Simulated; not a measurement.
Geometry relaxation of Al$_{2}$Cu

Al$_{2}$Cu (I4/mmm, 3 atoms in the cell), computed with DFT PBE, scalar-relativistic, plane waves, PAW, PAW set soft_1, no spin polarisation.

The structure derives from a Materials Project entry.

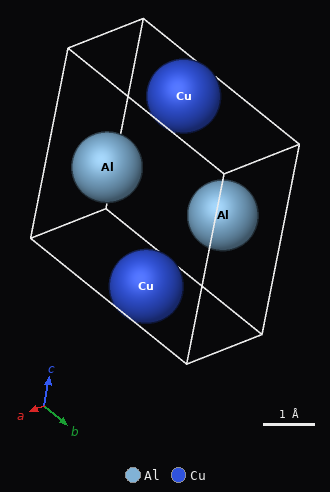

*The starting structure (spheres-only view of the cell of the calculation, seen slightly off an axis). An atom can appear more than once, as a periodic image.*

## Input file
```yaml
crystal:
  lattice:
    - [-2.0303375, 2.0303375, 2.851094]
    - [2.0303375, -2.0303375, 2.851094]
    - [2.0303375, 2.0303375, -2.851094]
  atoms:
    - { symbol: Al, position: [0.75, 0.25, 0.5] }
    - { symbol: Al, position: [0.25, 0.75, 0.5] }
    - { symbol: Cu, position: [0.5, 0.5, 0.0] }
basis:
  ecutwfc: 420
kpoints:
  mp_grid: { grid: [14, 14, 14] }
hamiltonian:
  xc: pbe
  pseudopotentials: { kind: paw, paw: { folder: soft_1 } }
scf:
  occupations: { method: gaussian, width: 0.1 }
output:
  forces: true
  stress: true
  eigenvalues: true
relax:
  adjacent_minimum: "off"
  f_tol: 0.005
  max_steps: 80
  cell: { stress_tol: 0.05 }
```

Machine: 1 thread of Arm Neoverse V2, 24 GiB of memory available, shared host.

Run as:
```bash
dft run input.yaml --threads 1 --pin off --max-ram 3072MiB --backend cpu --events-out ev --progress --plain --runs-dir out
```

## Output
```
Engine: dft, aarch64-unknown-linux-gnu
Pseudopotentials: kind: paw
Pseudopotential: Al, paw, valence charge 3, recommended cutoff 420 eV (normal), [file]
Pseudopotential: Cu, paw, valence charge 19, recommended cutoff 420 eV (normal), [file]
Functional definition: PBE
  parameter kappa = 0.804
  parameter beta = 0.06672455060314922
  exchange = pbe_x(kappa = kappa, mu = beta*pi^2/3)
  correlation = pbe_c(beta = beta)
Crystal: 3 atoms, lattice volume = 47.012 Å³
Basis set: ecut = 420 eV, 925 PW (Γ), exchange–correlation on 60×60×60 points (8 copies of the dense FFT grid, shifted against one another)
Bands: 17, of which v1, the nominal top of the filled ones, is band 13 counted from 1 (12 counted from 0)
Symmetry: 16 space group operations
Space group: I4/mmm (ITA 139), of the structure as read, at distance tolerance 3.6e-5 Å
k-points: 244 of 2744
Non-local potential: Al, projectors of the file, l = 0: 2, l = 1: 2, l = 2: 1
Non-local potential: Cu, projectors of the file, l = 0: 3, l = 1: 2, l = 2: 3, l = 3: 1
PAW form: soft (Blöchl's): semilocal exchange-correlation on the pseudo side does not see the compensation charge
PAW one-centre angular grid: Al, 110 points (default); XC on 64 Gauss nodes
PAW one-centre angular grid: Cu, 590 points (default); XC on 64 Gauss nodes
Initial density: superposition of atomic densities (chi_scale 0.1, normalization cell, long waves kept (reshape's long-wave potential 0.00 eV rms))
Initial wavefunctions: pseudopotential atomic-orbital guess
Functional: x = pbe(κ = 0.804, μ = 0.2195149727645171), c = pbe(β = 0.06672455060314922)
SCF iter   1: F=—  HF=-7704.167907 eV  |F-HF|=—  |Δ(HF+E_count)|=         —  Δρ=3.30e-1  dr2=3.52e1  ethr=3.10e-3  ⟨swp⟩=5.1  Hψ=19874  notcnv=0
preconditioner: auto → Kerker (q_TF=auto, 2.456 Å⁻¹)  [metal: Δε(μ)=0.018 eV  Ē_g=7.201 eV  σ=0.100 eV  W_gap=0.10  n_scr=14 (ndim 8)  ℏωp=22.3 eV  f_vac=0.000  D(μ)=1.33/eV (n_scr^D=14)]
SCF iter   2: F=—  HF=-7701.429377 eV  |F-HF|=—  |Δ(HF+E_count)|=    2.74e0  Δρ=1.17e-1  dr2=5.21e0  ethr=3.10e-3  ⟨swp⟩=2.0  Hψ=10182  notcnv=0  defer=66
SCF iter   3: F=—  HF=-7700.884907 eV  |F-HF|=—  |Δ(HF+E_count)|=   5.44e-1  Δρ=5.16e-2  dr2=1.15e0  ethr=3.10e-3  ⟨swp⟩=2.0  Hψ=6977  notcnv=0  defer=69
SCF iter   4: F=—  HF=-7700.749700 eV  |F-HF|=—  |Δ(HF+E_count)|=   1.35e-1  Δρ=1.33e-2  dr2=1.08e-1  ethr=3.10e-3  ⟨swp⟩=2.1  Hψ=5455  notcnv=0  defer=68
SCF iter   5: F=—  HF=-7700.734784 eV  |F-HF|=—  |Δ(HF+E_count)|=   1.49e-2  Δρ=9.42e-4  dr2=4.23e-4  ethr=4.33e-4  ⟨swp⟩=2.8  Hψ=8307  notcnv=0  defer=72
SCF iter   6: F=—  HF=-7700.735015 eV  |F-HF|=—  |Δ(HF+E_count)|=   2.31e-4  Δρ=4.96e-4  dr2=1.24e-4  ethr=1.69e-6  ⟨swp⟩=2.0  Hψ=7338  notcnv=0  defer=72
SCF iter   7: F=—  HF=-7700.734990 eV  |F-HF|=—  |Δ(HF+E_count)|=   2.48e-5  Δρ=1.59e-4  dr2=9.25e-6  ethr=4.96e-7  ⟨swp⟩=2.5  Hψ=6094  notcnv=0  defer=72
SCF iter   8: F=—  HF=-7700.734994 eV  |F-HF|=—  |Δ(HF+E_count)|=   4.07e-6  Δρ=4.01e-5  dr2=9.72e-7  ethr=3.70e-8  ⟨swp⟩=2.3  Hψ=6667  notcnv=0  defer=72
SCF iter   9: F=-7700.734995 eV  HF=-7700.734995 eV  |F-HF|=2.47e-8  |Δ(HF+E_count)|=   3.17e-7  Δρ=6.69e-6  dr2=3.92e-8  ethr=4.00e-10  ⟨swp⟩=4.0  Hψ=15991  notcnv=0
SCF 1 converged in 9 iterations: F = -7700.734995 eV  dr2 = 3.92e-8
  greatest PAW one-centre occupation: 0.999 electrons in one spin orbital (limit 2), on the Cu atom at site 2 (counted from 0), in its partial waves of l = 0
relax step   1: F+E_penalty+E_count = -7700.73499468 eV  Δ(F+E_penalty+E_count) = +0.000e0 eV  max|allowed force component| = 1.388e-17 eV/Å  Δτ_max = 0.0000 Å  P = +2.880 GPa  Ω = 47.012 Å³  (9 SCF iters, dr2 threshold 1.00e-7 eV, accepted)
Crystal: 3 atoms, lattice volume = 47.913 Å³
Basis set: ecut = 420 eV, 941 PW (Γ), exchange–correlation on 60×60×60 points (8 copies of the dense FFT grid, shifted against one another)
Initial density: handed on by an earlier stage of this run
Initial wavefunctions: those handed on with the density
iter 1 solved again at ethr=6.88e-5 eV; its pass at ethr=3.10e-3 eV (dr2=1.72e-2 eV) is discarded
SCF iter   1: F=—  HF=-7700.748374 eV  |F-HF|=—  |Δ(HF+E_count)|=         —  Δρ=6.99e-3  dr2=1.71e-2  ethr=6.88e-5  ⟨swp⟩=1.0  Hψ=22940  notcnv=0
preconditioner: auto → Kerker (q_TF=auto, 2.448 Å⁻¹)  [metal: Δε(μ)=0.024 eV  Ē_g=8.394 eV  σ=0.100 eV  W_gap=0.14  n_scr=14 (ndim 8)  ℏωp=22.1 eV  f_vac=0.000  D(μ)=1.05/eV (n_scr^D=8)]
SCF iter   2: F=—  HF=-7700.748237 eV  |F-HF|=—  |Δ(HF+E_count)|=   1.37e-4  Δρ=6.69e-3  dr2=1.05e-2  ethr=6.83e-5  ⟨swp⟩=2.2  Hψ=6497  notcnv=0
SCF iter   3: F=—  HF=-7700.745644 eV  |F-HF|=—  |Δ(HF+E_count)|=   2.59e-3  Δρ=7.90e-4  dr2=3.28e-4  ethr=4.22e-5  ⟨swp⟩=2.0  Hψ=5842  notcnv=0
SCF iter   4: F=—  HF=-7700.745587 eV  |F-HF|=—  |Δ(HF+E_count)|=   5.67e-5  Δρ=3.72e-4  dr2=3.13e-5  ethr=1.31e-6  ⟨swp⟩=2.0  Hψ=6846  notcnv=0
SCF iter   5: F=—  HF=-7700.745637 eV  |F-HF|=—  |Δ(HF+E_count)|=   5.03e-5  Δρ=7.63e-5  dr2=3.23e-6  ethr=1.25e-7  ⟨swp⟩=2.0  Hψ=6029  notcnv=0
SCF iter   6: F=—  HF=-7700.745638 eV  |F-HF|=—  |Δ(HF+E_count)|=   1.80e-7  Δρ=2.82e-5  dr2=6.29e-7  ethr=1.29e-8  ⟨swp⟩=1.0  Hψ=4119  notcnv=0
SCF iter   7: F=-7700.745638 eV  HF=-7700.745638 eV  |F-HF|=1.25e-8  |Δ(HF+E_count)|=   2.01e-7  Δρ=1.09e-5  dr2=6.95e-8  ethr=1.20e-9  ⟨swp⟩=5.3  Hψ=17223  notcnv=0
SCF 2 converged in 7 iterations: F = -7700.745638 eV  dr2 = 6.95e-8
relax step   2: F+E_penalty+E_count = -7700.74563775 eV  Δ(F+E_penalty+E_count) = -1.064e-2 eV  max|allowed force component| = 8.095e-18 eV/Å  Δτ_max = 0.0000 Å  P = +0.884 GPa  Ω = 47.913 Å³  energy of the carried Pulay correction = -2.491e-4 eV  (7 SCF iters, dr2 threshold 3.00e-7 eV, accepted)
Crystal: 3 atoms, lattice volume = 48.322 Å³
iter 1 solved again at ethr=1.46e-5 eV; its pass at ethr=3.10e-3 eV (dr2=3.65e-3 eV) is discarded
SCF iter   1: F=—  HF=-7700.747276 eV  |F-HF|=—  |Δ(HF+E_count)|=         —  Δρ=3.11e-3  dr2=3.42e-3  ethr=1.46e-5  ⟨swp⟩=1.0  Hψ=19197  notcnv=0
preconditioner: auto → Kerker (q_TF=auto, 2.445 Å⁻¹)  [metal: Δε(μ)=0.026 eV  Ē_g=8.310 eV  σ=0.100 eV  W_gap=0.14  n_scr=14 (ndim 8)  ℏωp=22.0 eV  f_vac=0.000  D(μ)=1.06/eV (n_scr^D=8)]
SCF iter   2: F=—  HF=-7700.747263 eV  |F-HF|=—  |Δ(HF+E_count)|=   1.35e-5  Δρ=3.01e-3  dr2=2.17e-3  ethr=1.37e-5  ⟨swp⟩=2.4  Hψ=6801  notcnv=0
SCF iter   3: F=—  HF=-7700.746734 eV  |F-HF|=—  |Δ(HF+E_count)|=   5.29e-4  Δρ=3.38e-4  dr2=5.96e-5  ethr=8.68e-6  ⟨swp⟩=2.1  Hψ=5705  notcnv=0
SCF iter   4: F=—  HF=-7700.746726 eV  |F-HF|=—  |Δ(HF+E_count)|=   7.83e-6  Δρ=2.20e-4  dr2=7.96e-6  ethr=2.39e-7  ⟨swp⟩=2.1  Hψ=5847  notcnv=0
SCF iter   5: F=—  HF=-7700.746736 eV  |F-HF|=—  |Δ(HF+E_count)|=   9.97e-6  Δρ=3.87e-5  dr2=6.82e-7  ethr=3.18e-8  ⟨swp⟩=2.0  Hψ=5862  notcnv=0
SCF iter   6: F=-7700.746736 eV  HF=-7700.746736 eV  |F-HF|=3.32e-8  |Δ(HF+E_count)|=   7.34e-8  Δρ=1.55e-5  dr2=1.82e-7  ethr=1.20e-9  ⟨swp⟩=4.1  Hψ=13176  notcnv=0
SCF 3 converged in 6 iterations: F = -7700.746736 eV  dr2 = 1.82e-7
relax step   3: F+E_penalty+E_count = -7700.74673574 eV  Δ(F+E_penalty+E_count) = -1.098e-3 eV  max|allowed force component| = 3.469e-18 eV/Å  Δτ_max = 0.0000 Å  P = +0.043 GPa  Ω = 48.322 Å³  energy of the carried Pulay correction = -3.607e-4 eV  (6 SCF iters, dr2 threshold 3.00e-7 eV, accepted)
Crystal: 3 atoms, lattice volume = 48.343 Å³
iter 1 solved again at ethr=4.13e-8 eV; its pass at ethr=3.10e-3 eV (dr2=1.03e-5 eV) is discarded
SCF iter   1: F=—  HF=-7700.746730 eV  |F-HF|=—  |Δ(HF+E_count)|=         —  Δρ=1.68e-4  dr2=9.80e-6  ethr=4.13e-8  ⟨swp⟩=1.0  Hψ=19197  notcnv=0
preconditioner: auto → Kerker (q_TF=auto, 2.444 Å⁻¹)  [metal: Δε(μ)=0.027 eV  Ē_g=8.284 eV  σ=0.100 eV  W_gap=0.15  n_scr=14 (ndim 8)  ℏωp=22.0 eV  f_vac=0.000  D(μ)=1.06/eV (n_scr^D=8)]
SCF iter   2: F=—  HF=-7700.746738 eV  |F-HF|=—  |Δ(HF+E_count)|=   8.62e-6  Δρ=2.82e-5  dr2=4.28e-7  ethr=3.92e-8  ⟨swp⟩=2.4  Hψ=5262  notcnv=0
SCF iter   3: F=—  HF=-7700.746733 eV  |F-HF|=—  |Δ(HF+E_count)|=   5.21e-6  Δρ=2.56e-5  dr2=3.39e-7  ethr=1.71e-9  ⟨swp⟩=2.7  Hψ=7647  notcnv=0
SCF iter   4: F=—  HF=-7700.746733 eV  |F-HF|=—  |Δ(HF+E_count)|=  7.36e-10  Δρ=9.29e-6  dr2=4.22e-8  ethr=1.35e-9  ⟨swp⟩=2.6  Hψ=5679  notcnv=0
SCF iter   5: F=—  HF=-7700.746733 eV  |F-HF|=—  |Δ(HF+E_count)|=   2.65e-8  Δρ=2.24e-6  dr2=3.81e-9  ethr=1.69e-10  ⟨swp⟩=2.0  Hψ=6147  notcnv=0
SCF iter   6: F=-7700.746733 eV  HF=-7700.746733 eV  |F-HF|=2.56e-10  |Δ(HF+E_count)|=   3.21e-9  Δρ=1.01e-6  dr2=8.50e-10  ethr=1.52e-11  ⟨swp⟩=3.5  Hψ=11291  notcnv=0
SCF 4 converged in 6 iterations: F = -7700.746733 eV  dr2 = 8.50e-10
relax step   4: F+E_penalty+E_count = -7700.74673324 eV  Δ(F+E_penalty+E_count) = +2.503e-6 eV  max|allowed force component| = 2.429e-17 eV/Å  Δτ_max = 0.0000 Å  P = +0.001 GPa  Ω = 48.343 Å³  energy of the carried Pulay correction = -3.664e-4 eV  (6 SCF iters, dr2 threshold 7.18e-9 eV, accepted)
Initial wavefunctions: pseudopotential atomic-orbital guess (no wavefunctions were taken with the density)
iter 1 solved again at ethr=9.00e-8 eV; its pass at ethr=3.10e-3 eV (dr2=2.25e-5 eV) is discarded
SCF iter   1: F=—  HF=-7700.744635 eV  |F-HF|=—  |Δ(HF+E_count)|=         —  Δρ=8.43e-4  dr2=7.93e-6  ethr=9.00e-8  ⟨swp⟩=3.0  Hψ=31166  notcnv=0
SCF iter   2: F=—  HF=-7700.746519 eV  |F-HF|=—  |Δ(HF+E_count)|=   1.88e-3  Δρ=4.27e-4  dr2=1.85e-6  ethr=3.17e-8  ⟨swp⟩=2.0  Hψ=6115  notcnv=0
SCF iter   3: F=—  HF=-7700.747142 eV  |F-HF|=—  |Δ(HF+E_count)|=   6.24e-4  Δρ=2.58e-5  dr2=4.62e-8  ethr=7.41e-9  ⟨swp⟩=2.0  Hψ=5997  notcnv=0
SCF iter   4: F=—  HF=-7700.747144 eV  |F-HF|=—  |Δ(HF+E_count)|=   1.86e-6  Δρ=1.03e-5  dr2=3.65e-8  ethr=1.85e-10  ⟨swp⟩=2.1  Hψ=6945  notcnv=0
SCF iter   5: F=—  HF=-7700.747144 eV  |F-HF|=—  |Δ(HF+E_count)|=   2.01e-8  Δρ=3.83e-6  dr2=8.47e-9  ethr=1.46e-10  ⟨swp⟩=2.0  Hψ=5319  notcnv=0
SCF iter   6: F=—  HF=-7700.747144 eV  |F-HF|=—  |Δ(HF+E_count)|=   3.64e-9  Δρ=8.44e-7  dr2=5.01e-10  ethr=3.39e-11  ⟨swp⟩=2.1  Hψ=5954  notcnv=0
SCF iter   7: F=—  HF=-7700.747144 eV  |F-HF|=—  |Δ(HF+E_count)|=  1.36e-10  Δρ=5.34e-7  dr2=2.94e-10  ethr=2.00e-12  ⟨swp⟩=1.0  Hψ=4148  notcnv=0
SCF iter   8: F=-7700.747144 eV  HF=-7700.747144 eV  |F-HF|=9.09e-13  |Δ(HF+E_count)|=  9.19e-11  Δρ=4.49e-8  dr2=1.66e-12  ethr=1.00e-12  ⟨swp⟩=3.9  Hψ=18619  notcnv=0
SCF 5 converged in 8 iterations: F = -7700.747144 eV  dr2 = 1.66e-12
relax step   5: F+E_penalty+E_count = -7700.74714415 eV  Δ(F+E_penalty+E_count) = -4.109e-4 eV  max|allowed force component| = 1.735e-17 eV/Å  Δτ_max = 0.0000 Å  P = +0.011 GPa  Ω = 48.343 Å³  stress off target by 1.60e-2 GPa  SCF on the basis re-selected at this cell (its energy is not comparable with the rows above)  (8 SCF iters)
```

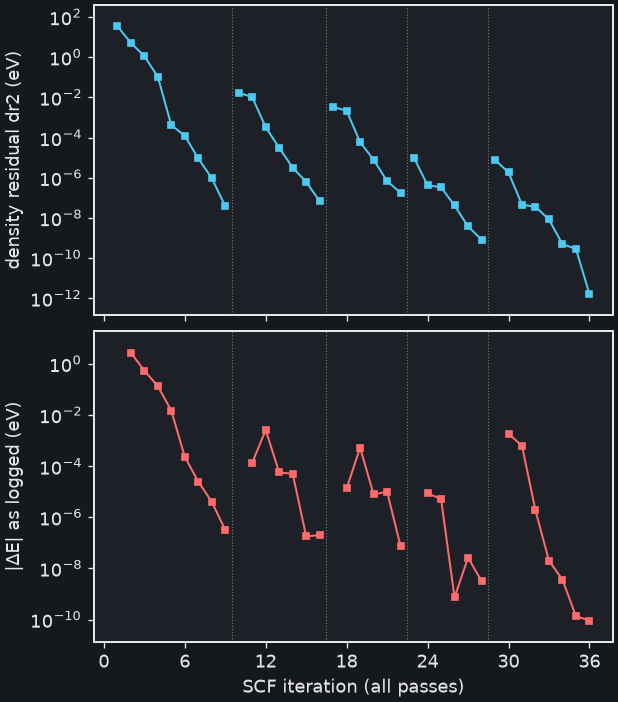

*Convergence of the self-consistent field: density residual dr2 and size of the energy change against the SCF iteration. The dotted lines part the SCF passes of the relaxation: geometry steps, rejected trials and re-solves on a re-selected basis.*

The 5 passes take 6 to 9 iterations each, 36 in all.

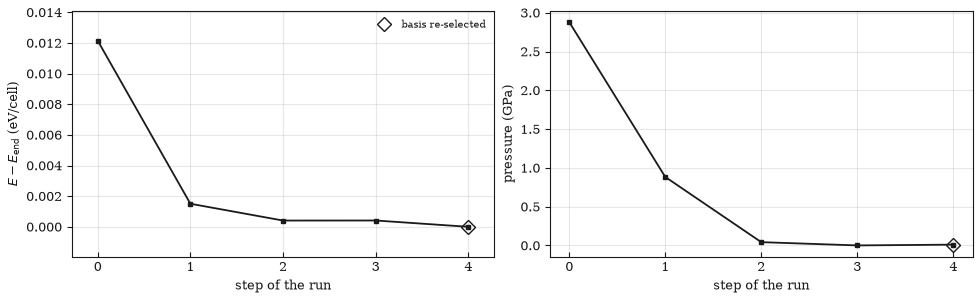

*Progress of the relaxation, step by step (the first geometry is step 0 here and step 1 in the log).*

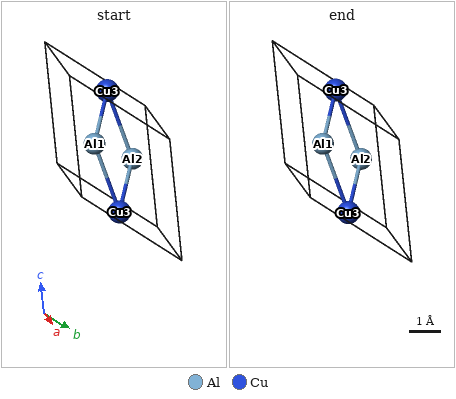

*Before (left) and after (right) the relaxation, at one scale (ball-and-stick view of the cell of the calculation, seen slightly off an axis).*

No atom moves by more than 0.005 Å relative to the cell. The drawn cell changes as follows: a = b = c 4.046 → 4.089 Å (+1.1 %), α 119.8° → 120.0°, β 119.8° → 120.0°, γ 90.4° → 90.0°; the volume changes by +2.8 %. Among the contacts that change: Al1–Cu3 2.481 → 2.504 Å. The space group (tolerance 0.01 Å) goes from I4/mmm (No. 139) to Fm-3m (No. 225). The energy falls by 11.7 meV per cell of the calculation in 3 geometry steps. All forces vanish by symmetry, so only the cell relaxes. The pressure goes from 2.88 to 0.01 GPa. A last SCF at the same geometry on a re-selected plane-wave basis shifts the energy by −0.4 meV per cell of the calculation. (Atoms are counted from 1 in the order of the input.)

```
basis re-selected at this cell: Δ(F+E_penalty+E_count) = -4.109e-4 eV, ΔP = +0.010 GPa vs the last step (what re-selecting the basis moved, of the pressure what is left beyond the Pulay correction that the steps carried, after the strain that the cell walked since its last selection, with what the two solves' SCF thresholds leave and, on support functions, any second-order correction that the steps lacked; it is no measure of the basis error at this ecutwfc). This SCF's stress stands 1.60e-2 GPa from its target on what of the cell is left free (relax.cell.stress_tol is 5.00e-2 GPa) and its largest allowed force component is 1.73e-17 eV/Å (relax.f_tol is 5.00e-3 eV/Å): within both
SCF converged after 8 iterations
Free energy (F): -7700.747144 eV
Harris-Foulkes:  -7700.747144 eV  (|F-HF|=9.09e-13)
Internal energy: -7700.741870 eV  (E = F + TS)
E sigma→0 (E₀):  -7700.744507 eV
Entropy (-TS):   -0.005275 eV (-1.758 meV/atom)
Fermi energy:    8.998088 eV
--- Per-component energies (eV) ---
  E_band       = -499.571460
  E_kinetic    = 308.599586
  E_local      = -6379.278795  (includes V_loc(G=0)·N_el)
  E_nonlocal   = 899.719509
  E_hartree    = 2778.956317
  E_xc         = -145.436196
  E_vxc        = -148.863067  (∫ρ·V_xc dr)
  E_paw        = -2747.744080  (= ΣΔE_a)
  E_vpaw       = -737.662371  (= ΣTr[D̂ρ^β])
  E_aug_tail   = 0.001026  (compensation charges beyond the density's cutoff)
  E_ewald      = -2415.559237
  E_smearing   = -0.005275  (= −TS)
  E_closure    = 0.000000  (closes the sum)
  Σ components = -7700.747144   (vs F -7700.747144, Δ=0.00e0)
--- Forces (eV/Å), atoms counted from 1 ---
  atom   1  Al    -0.00000000    -0.00000000     0.00000000
  atom   2  Al     0.00000000    -0.00000000    -0.00000000
  atom   3  Cu     0.00000000    -0.00000000    -0.00000000
  max |Σ_I F_I| component: 3.47e-17 eV/Å
--- Stress (GPa, compression-positive) ---
        0.008405      -0.000000      -0.000000
       -0.000000       0.008405      -0.000000
       -0.000000       0.000000       0.015959
  P = ⅓ Tr σ = 0.0109 GPa (0.109 kbar)
--- Band table (eV; the first three rows and the last of 244) ---
  k-point 0: bands = ["-104.8036", "-62.1493", "-62.1493", "-62.1492", "-1.1309", "4.5312", "4.5313", "4.5313", "5.0895", "5.0896", "11.8721", "11.8731", "11.8731", "11.8843", "11.8843", "11.8850", "13.0519"]
  k-point 1: bands = ["-104.8036", "-62.1493", "-62.1493", "-62.1492", "-1.0407", "4.5025", "4.5450", "4.5451", "5.0735", "5.0973", "10.7361", "10.7369", "11.3839", "11.5144", "13.1448", "13.1458", "13.7128"]
  k-point 2: bands = ["-104.8036", "-62.1493", "-62.1493", "-62.1492", "-0.7710", "4.4212", "4.5871", "4.5872", "5.0254", "5.1190", "9.7274", "9.7281", "10.5577", "10.7161", "12.9543", "14.5020", "14.5032"]
  k-point 243: bands = ["-104.8036", "-62.1493", "-62.1493", "-62.1493", "2.8814", "3.2329", "3.9398", "5.0314", "5.0314", "5.2464", "5.3384", "7.0367", "7.0367", "9.2927", "10.5533", "17.9003", "19.4456"]
--- Relaxed structure (4 steps of the walk, 4 accepted, 1 SCFs on fresh bases) ---
  F+E_penalty+E_count = -7700.74714415 eV   max|allowed force component| = 1.735e-17 eV/Å   (the final SCF, on the basis selected at the relaxed cell)
  cell:  # Å, volume = 48.3435 Å³
    - [-2.0445643929718527, 2.0445643929718527, 2.8911863762486782]
    - [2.0445643929718527, -2.0445643929718527, 2.8911863762486782]
    - [2.0445643929718527, 2.0445643929718527, -2.8911863762486782]
  atoms:
    - { symbol: Al, position: [0.75, 0.25, 0.49999999999999994] }
    - { symbol: Al, position: [0.25, 0.75, 0.49999999999999994] }
    - { symbol: Cu, position: [0.5, 0.5, 1.4995614143824033e-35] }
```

## Trajectory as extended XYZ (Å, eV, eV/Å), 5 frames, from step=1 to step=5
```
3
Lattice="-2.0303 2.0303 2.8511 2.0303 -2.0303 2.8511 2.0303 2.0303 -2.8511" Properties=species:S:1:pos:R:3:forces:R:3 step=1 energy=-7700.73499 pressure_GPa=2.88
Al    0.0000    2.0303    1.4255    0.0000   0.0000   0.0000
Al    2.0303    0.0000    1.4255    0.0000   0.0000   0.0000
Cu    0.0000    0.0000    2.8511    0.0000   0.0000   0.0000
3
Lattice="-2.0398 2.0398 2.8788 2.0398 -2.0398 2.8788 2.0398 2.0398 -2.8788" Properties=species:S:1:pos:R:3:forces:R:3 step=2 energy=-7700.74564 pressure_GPa=0.88
Al    0.0000    2.0398    1.4394    0.0000   0.0000   0.0000
Al    2.0398    0.0000    1.4394    0.0000   0.0000   0.0000
Cu    0.0000    0.0000    2.8788    0.0000   0.0000   0.0000
3
Lattice="-2.0444 2.0444 2.8904 2.0444 -2.0444 2.8904 2.0444 2.0444 -2.8904" Properties=species:S:1:pos:R:3:forces:R:3 step=3 energy=-7700.74674 pressure_GPa=0.04
Al    0.0000    2.0444    1.4452    0.0000   0.0000   0.0000
Al    2.0444    0.0000    1.4452    0.0000   0.0000   0.0000
Cu    0.0000    0.0000    2.8904    0.0000   0.0000   0.0000
3
Lattice="-2.0446 2.0446 2.8912 2.0446 -2.0446 2.8912 2.0446 2.0446 -2.8912" Properties=species:S:1:pos:R:3:forces:R:3 step=4 energy=-7700.74673 pressure_GPa=0.00
Al    0.0000    2.0446    1.4456    0.0000   0.0000   0.0000
Al    2.0446    0.0000    1.4456    0.0000   0.0000   0.0000
Cu    0.0000    0.0000    2.8912    0.0000   0.0000   0.0000
3
Lattice="-2.0446 2.0446 2.8912 2.0446 -2.0446 2.8912 2.0446 2.0446 -2.8912" Properties=species:S:1:pos:R:3:forces:R:3 step=5 energy=-7700.74714 pressure_GPa=0.01
Al    0.0000    2.0446    1.4456    0.0000   0.0000   0.0000
Al    2.0446    0.0000    1.4456    0.0000   0.0000   0.0000
Cu    0.0000    0.0000    2.8912    0.0000   0.0000   0.0000
```

## Results in brief

| quantity | value |
| --- | --- |
| outcome | converged |
| space group (tolerance 0.01 Å) | I4/mmm (139) → Fm-3m (225) |
| electrons treated | 25 |
| free energy | −7700.7471 eV |
| Fermi energy | 8.998 eV |
| gap on the k-point mesh | none (metallic) |
| pressure | 0.01 GPa |
| final volume | 48.34 Å³ |
| largest force (length of the vector) at the end | under 0.001 eV/Å |
| final cell | a = 4.089 Å, b = 4.089 Å, c = 4.089 Å, α = 120.00°, β = 120.00°, γ = 90.01° |
| wall time | 45 s |
| peak memory | 0.47 GiB |
